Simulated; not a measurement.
Geometry relaxation, with input and output: Si3H8SO (part 1 of 2)

The run: geometry relaxation of Si3H8SO. Method and program: RKS PBE0-D4/def2-TZVP.

The geometry: PBE-D4/def2-SVP start. Figures and captions count atoms from 1; the log counts them from 0 in places.

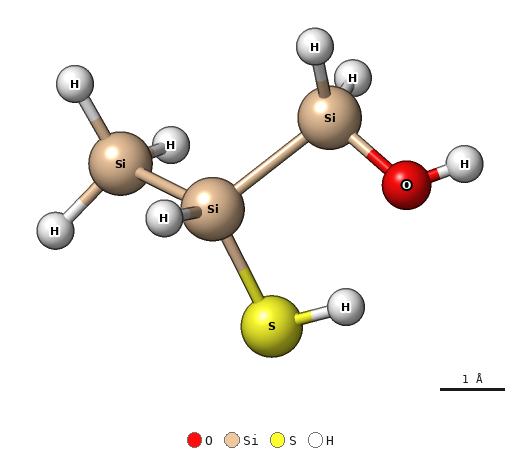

Fig. 1: The input geometry (ball-and-stick view, seen at an oblique angle). Bond lengths as drawn: H–O 0.97 Å, H–S 1.37 Å, H–Si 1.50 to 1.51 Å, O–Si 1.70 Å, Si–Si 2.35 Å and S–Si 2.17 Å.

**The input**
```yaml
crystal:
  periodic: [false, false, false]
  atoms:
    - {symbol: O, position_ang: [-2.331477, 0.418062, 1.304322]}
    - {symbol: Si, position_ang: [-0.867761, -0.441464, 1.331518]}
    - {symbol: Si, position_ang: [0.452257, 0.790051, -0.176128]}
    - {symbol: Si, position_ang: [2.013952, -0.572147, -1.281582]}
    - {symbol: S, position_ang: [-1.007820, 1.450258, -1.644039]}
    - {symbol: H, position_ang: [-3.102615, -0.039221, 1.683451]}
    - {symbol: H, position_ang: [-0.288423, -0.514486, 2.723641]}
    - {symbol: H, position_ang: [-1.058752, -1.857083, 0.839833]}
    - {symbol: H, position_ang: [1.160810, 1.930291, 0.515721]}
    - {symbol: H, position_ang: [2.665986, 0.174053, -2.414607]}
    - {symbol: H, position_ang: [3.084707, -1.018466, -0.319865]}
    - {symbol: H, position_ang: [1.315582, -1.786614, -1.830557]}
    - {symbol: H, position_ang: [-2.016144, 1.431966, -0.717007]}
basis:
  gaussian: {orbitals: def2-TZVP}
hamiltonian: {xc: pbe0, dispersion: d4}
relax: {f_tol: 0.005, max_steps: 150}
```

Run on 4 threads of Arm Neoverse V1, 23 GiB of memory available, shared host.

Launched with:
```bash
dft run in.yaml --threads 4 --pin off --events-out ev --progress --plain --max-ram 10444MiB
```

**The program's output**
```
Functional definition: PBE0
  name "PBE0"
  cite "Adamo & Barone, J. Chem. Phys. 110, 6158 (1999) doi:10.1063/1.478522"
  cite "Perdew, Burke & Ernzerhof, Phys. Rev. Lett. 77, 3865 (1996) doi:10.1103/PhysRevLett.77.3865"
  parent pbe
  parameter a = 0.25
  parameter kappa = 0.804
  parameter beta = 0.06672455060314922
  exchange = (1 - a)*pbe_x(kappa = kappa, mu = beta*pi^2/3) + a*exact_x
  correlation = pbe_c(beta = beta)
1578 factors; their error is unknown
mean field evaluation 1: about -36628.9765 eV, gradient 5.1e1 eV
mean field evaluation 2: about -36620.3887 eV, gradient 8.5e1 eV
mean field evaluation 4: about -36633.2937 eV, gradient 2.5e0 eV
mean field evaluation 8: about -36633.3081 eV, gradient 2.6e-2 eV
mean field evaluation 16: about -36633.4350 eV, gradient 1.1e-4 eV
mean field -36633.43503949 eV, -1346.2539066673 hartree, gradient 1.7e-5 eV, S^2 0.000000; 0 other end points of the search recorded, 0 dependent functions left out
the calculation of the forces begins
reference -36633.43507952 eV, -1346.2539081381 hartree; 37, 37 occupied and 190, 190 virtual orbitals, 1578 factors
relax step   1: F+E_penalty+E_count = -36633.76388425 eV  Δ(F+E_penalty+E_count) = +0.000e0 eV  max|allowed force component| = 9.074e-1 eV/Å  Δτ_max = 0.0000 Å  (28 SCF iters, accepted)
these checks for a lower state are left out or cut short: starts, cluster_reference, orbital_swaps, neighbouring_geometries, increment
1578 factors; their error is unknown
mean field -36633.48451275 eV, -1346.2557247758 hartree, gradient 1.0e-5 eV, S^2 0.000000; 0 other end points of the search recorded, 0 dependent functions left out
[... from here on the field's lines of each further geometry are left out, up to the last ...]
relax step   2: F+E_penalty+E_count = -36633.81261335 eV  Δ(F+E_penalty+E_count) = -4.873e-2 eV  max|allowed force component| = 6.298e-1 eV/Å  Δτ_max = 0.0996 Å  (30 SCF iters, accepted)
relax step   3: F+E_penalty+E_count = -36633.82569218 eV  Δ(F+E_penalty+E_count) = -1.308e-2 eV  max|allowed force component| = 3.923e-1 eV/Å  Δτ_max = 0.0483 Å  (31 SCF iters, accepted)
relax step   4: F+E_penalty+E_count = -36633.82908631 eV  Δ(F+E_penalty+E_count) = -3.394e-3 eV  max|allowed force component| = 2.619e-1 eV/Å  Δτ_max = 0.0785 Å  (30 SCF iters, accepted)
relax step   5: F+E_penalty+E_count = -36633.83190166 eV  Δ(F+E_penalty+E_count) = -2.815e-3 eV  max|allowed force component| = 5.273e-2 eV/Å  Δτ_max = 0.0392 Å  (31 SCF iters, accepted)
relax step   6: F+E_penalty+E_count = -36633.83424434 eV  Δ(F+E_penalty+E_count) = -2.343e-3 eV  max|allowed force component| = 4.793e-2 eV/Å  Δτ_max = 0.0385 Å  (31 SCF iters, accepted)
relax step   7: F+E_penalty+E_count = -36633.83480716 eV  Δ(F+E_penalty+E_count) = -5.628e-4 eV  max|allowed force component| = 1.540e-2 eV/Å  Δτ_max = 0.0391 Å  (31 SCF iters, accepted)
relax step   8: F+E_penalty+E_count = -36633.83501134 eV  Δ(F+E_penalty+E_count) = -2.042e-4 eV  max|allowed force component| = 2.094e-2 eV/Å  Δτ_max = 0.0336 Å  (31 SCF iters, accepted)
relax step   9: F+E_penalty+E_count = -36633.83505625 eV  Δ(F+E_penalty+E_count) = -4.491e-5 eV  max|allowed force component| = 2.009e-2 eV/Å  Δτ_max = 0.0190 Å  (31 SCF iters, accepted)
relax step  10: F+E_penalty+E_count = -36633.83514352 eV  Δ(F+E_penalty+E_count) = -8.728e-5 eV  max|allowed force component| = 1.027e-2 eV/Å  Δτ_max = 0.0044 Å  (23 SCF iters, accepted)
relax step  11: F+E_penalty+E_count = -36633.83519554 eV  Δ(F+E_penalty+E_count) = -5.202e-5 eV  max|allowed force component| = 4.538e-3 eV/Å  Δτ_max = 0.0070 Å  (32 SCF iters, accepted)
the calculation of the forces begins
reference -36633.50800274 eV, -1346.2565880170 hartree; 37, 37 occupied and 190, 190 virtual orbitals, 1578 factors
relax step  12: F+E_penalty+E_count = -36633.83520910 eV  Δ(F+E_penalty+E_count) = -1.356e-5 eV  max|allowed force component| = 3.275e-3 eV/Å  Δτ_max = 0.0094 Å  (32 SCF iters, accepted)
1578 factors; their error is unknown
mean field evaluation 96: about -36633.5080 eV, gradient 4.4e-5 eV
```

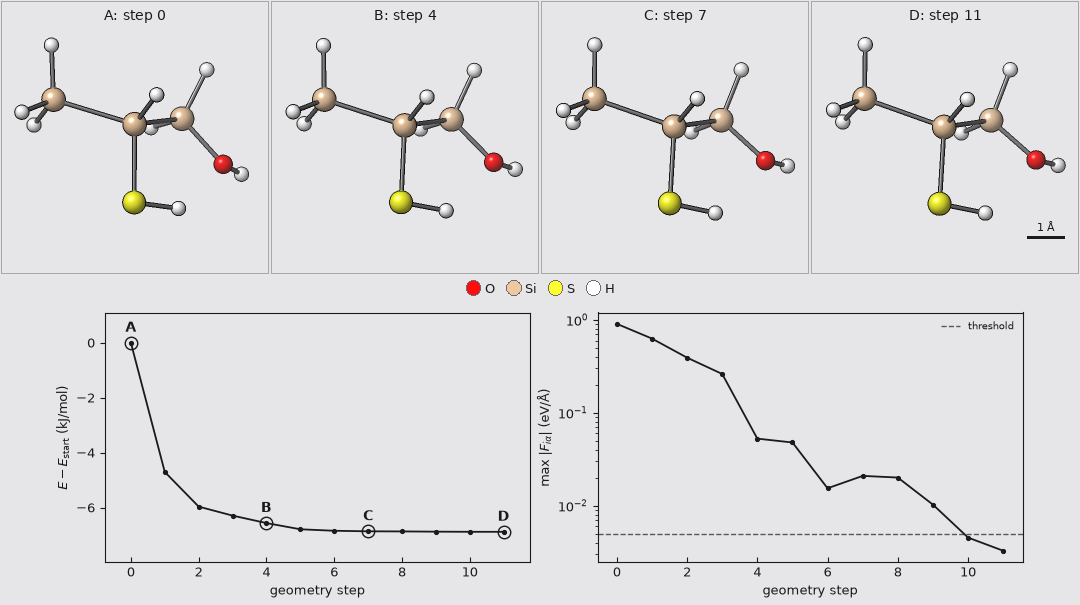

Fig. 2: Frames of the relaxation (ball-and-stick view, seen at a tilt) above the curves, on which the letters mark them (the first geometry is step 0 here and step 1 in the log).

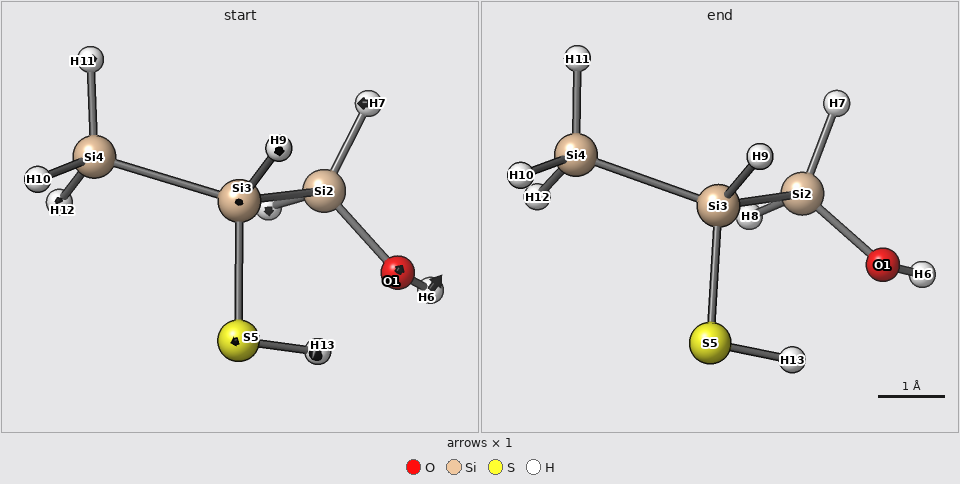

Fig. 3: Before (left) and after (right) the relaxation, at one scale (ball-and-stick view, seen at a tilt). The black arrows give the displacements, at true length. After 11 geometry steps the energy has fallen by 6.88 kJ/mol. Largest force component: 0.91 eV/Å at the start, 0.0033 eV/Å at the end. The atom that moves furthest after the best rigid fit is H6 (0.30 Å). Largest moves by element: H 0.30 Å, O 0.15 Å, S 0.13 Å, Si 0.09 Å. Distances before and after: O1–Si2 1.698 → 1.657 Å, Si3–S5 2.173 → 2.148 Å, S5–H13 1.370 → 1.346 Å, Si4–H12 1.505 → 1.486 Å. Among the angles that change: Si2–Si3–S5 102.4° → 106.0°, O1–Si2–Si3 102.0° → 104.3°, Si3–S5–H13 91.9° → 94.0°. (Atoms are counted from 1 in the order of the input.)

```
mean field -36633.50796262 eV, -1346.2565865429 hartree, gradient 4.4e-5 eV, S^2 0.000000; 1 other end points of the search recorded, 0 dependent functions left out
the calculation of the forces begins
reference -36633.50800274 eV, -1346.2565880170 hartree; 37, 37 occupied and 190, 190 virtual orbitals, 1578 factors
Total energy: -36633.83524921 eV, -1346.2686141031 hartree
Atom 0 at    -2.299478     0.392930     1.448510 Å, force     0.002063     0.001626     0.000547 eV/Å
Atom 1 at    -0.900114    -0.480443     1.292793 Å, force     0.000772    -0.000220    -0.003275 eV/Å
Atom 2 at     0.385072     0.751274    -0.221717 Å, force     0.001316    -0.000893     0.000845 eV/Å
Atom 3 at     2.023669    -0.563318    -1.246344 Å, force    -0.000919    -0.000396     0.001782 eV/Å
Atom 4 at    -0.968503     1.401216    -1.758304 Å, force    -0.001536     0.000463     0.000377 eV/Å
Atom 5 at    -3.011527     0.014302     1.966147 Å, force    -0.001081    -0.001261     0.000708 eV/Å
Atom 6 at    -0.217152    -0.650272     2.608166 Å, force    -0.000668     0.000641     0.001246 eV/Å
Atom 7 at    -1.180004    -1.843388     0.756691 Å, force    -0.000123    -0.000687    -0.000213 eV/Å
Atom 8 at     1.035547     1.905406     0.464234 Å, force    -0.000146     0.000125    -0.000197 eV/Å
Atom 9 at     2.690193     0.189444    -2.342235 Å, force    -0.000056     0.000606    -0.000475 eV/Å
Atom 10 at     3.048806    -0.952606    -0.240002 Å, force     0.000507    -0.000262    -0.000170 eV/Å
Atom 11 at     1.405518    -1.793056    -1.807556 Å, force    -0.000165     0.000071     0.000100 eV/Å
Atom 12 at    -1.991725     1.593710    -0.905679 Å, force     0.000035     0.000188    -0.001277 eV/Å
Dipole moment:    -0.179660    -0.209917     0.374729 e Å
```

**Trajectory as extended XYZ (Å, eV, eV/Å), 12 frames, from step=1 to step=12**
```
13
Properties=species:S:1:pos:R:3:forces:R:3 step=1 energy=-36633.76388
O    -2.3315    0.4181    1.3043    0.2208  -0.9074   0.3795
Si   -0.8678   -0.4415    1.3315   -0.5296   0.2688   0.0223
Si    0.4523    0.7901   -0.1761   -0.0857   0.1010  -0.0890
Si    2.0140   -0.5721   -1.2816    0.1262  -0.1078  -0.0843
S    -1.0078    1.4503   -1.6440   -0.0922  -0.0736   0.6207
H    -3.1026   -0.0392    1.6835    0.5629   0.3402  -0.2617
H    -0.2884   -0.5145    2.7236   -0.1791   0.0274  -0.2952
H    -1.0588   -1.8571    0.8398   -0.0122   0.3332   0.1285
H     1.1608    1.9303    0.5157   -0.1794  -0.2134  -0.1705
H     2.6660    0.1741   -2.4146   -0.1348  -0.1542   0.2331
H     3.0847   -1.0185   -0.3199   -0.2225   0.0959  -0.1969
H     1.3156   -1.7866   -1.8306    0.1472   0.2580   0.1159
H    -2.0161    1.4320   -0.7170    0.3783   0.0320  -0.4023
13
Properties=species:S:1:pos:R:3:forces:R:3 step=2 energy=-36633.81261
O    -2.3533    0.3758    1.3547    0.4331  -0.3795   0.0219
Si   -0.8715   -0.4252    1.3152   -0.6298   0.1241   0.1737
Si    0.4509    0.7822   -0.1927   -0.1039   0.1382   0.0142
Si    2.0147   -0.5759   -1.2749    0.0553  -0.0787  -0.0352
S    -0.9665    1.4747   -1.6589   -0.1281  -0.0325   0.1878
H    -3.0859   -0.1038    1.7574    0.2071   0.1315  -0.1081
H    -0.3015   -0.5084    2.6938    0.0390   0.0250  -0.0791
H    -1.0734   -1.8276    0.8386    0.0376   0.0641  -0.0115
H     1.1372    1.9274    0.4819   -0.0190  -0.0837  -0.0198
H     2.6665    0.1605   -2.3960   -0.0397  -0.0258   0.0573
H     3.0709   -1.0193   -0.3173   -0.0659   0.0383  -0.0403
H     1.3225   -1.7788   -1.8187    0.0361   0.0628   0.0235
H    -1.9901    1.4837   -0.7683    0.1781   0.0161  -0.1845
```

Run time: the PBE0-D4/def2-TZVP relaxation behind this (13 atoms in its input) needed 68 s of wall time on 4 threads of Arm Neoverse V1. The machine was shared with other jobs. The program was a development build.
